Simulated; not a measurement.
# GaP (F-43m): energy less the reference against strain, fitted and tested on a withheld row

System: GaP (F-43m), 1 P and 1 Ga in the cell. From the study “GaP (F-43m) under uniaxial strain along [001]”.

Method: DFT LDA, scalar-relativistic, plane waves, PAW; PAW set soft_1. Settings shared by all rows: cutoff 420 eV. The PAW files were made for PBE; the program adapts parts of them to the functional of the run, but their partial waves stay those of PBE, an approximation that was not tested in this session. Only the zone centre was solved, so an instability at another wavevector cannot show here.

Stress is positive in compression; energies are extrapolated to zero smearing, and E0 is that at rest; the edges not held and the atoms are relaxed in each cell.

Results; the value marked ? is withheld:

| strain (%) | energy less the reference (meV/atom) |
| --- | --- |
| -4 | 9.74 |
| -3 | 5.53 |
| -2 | 2.48 |
| -1 | 0.62 |
| 0 | 0.00 |
| 1 | 0.63 |
| 2 | 2.54 |
| 3 | ? |
| 4 | 10.26 |

Fit the rows given and predict the energy less the reference at strain = 3 %.

**Law.** Counted from rest, the energy starts with the square of the strain, and a cubic term holds the first anharmonic part. In symbols, E = c2 x² + c3 x³, x in %, with energy less the reference in meV/atom.

**Fit.** Least squares on 7 rows gives c2 = 0.62532 and c3 = 0.0040231.

| strain (%) | computed | fit | computed − fit |
| --- | --- | --- | --- |
| -4 | 9.74 | 9.748 | -0.008 |
| -3 | 5.53 | 5.519 | 0.011 |
| -2 | 2.48 | 2.469 | 0.011 |
| -1 | 0.62 | 0.621 | -0.001 |
| 1 | 0.63 | 0.629 | 0.001 |
| 2 | 2.54 | 2.533 | 0.007 |
| 4 | 10.26 | 10.263 | -0.003 |

The cubic term is positive, so stretching costs more than compression of the same size.

**Prediction.** At strain = 3 % the law predicts 5.737 meV/atom. The computed value is 5.74 meV/atom, within one unit of its last digit of the prediction. The row lies between fitted rows, so this is an interpolation. The miss is of the size of the rounding of the printed values.

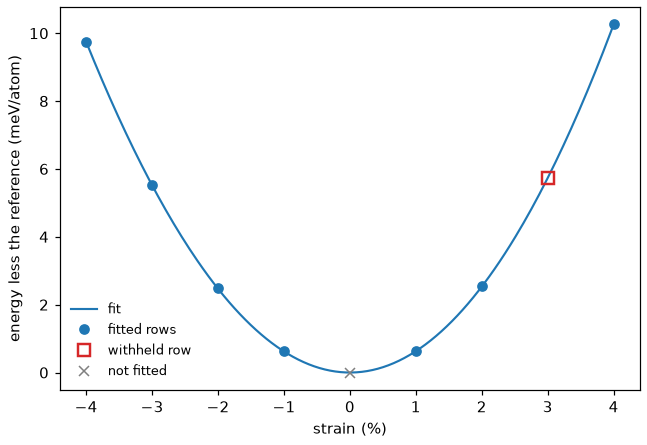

The rows, the fitted law and the withheld row.

Measured cost of this study's runs, whether or not they are used above (LDA, GaP, 2 atoms, cutoff 420 eV), all on 4 threads of Arm Neoverse V1, shared host:

| run | k-mesh | runs | wall time |
| --- | --- | --- | --- |
| cell relaxation | 8×8×8 | 1 | 3.4 s |
| cell relaxation | 12×12×12 | 9 | 3 to 11 s each |
| DFPT phonons | 12×12×12 | 9 | 33 s to 2 min each |

[Hosts, paths, dates, database ids (printed as entryN), source tags and the programs' standing remarks are cut or masked in the printed files.]
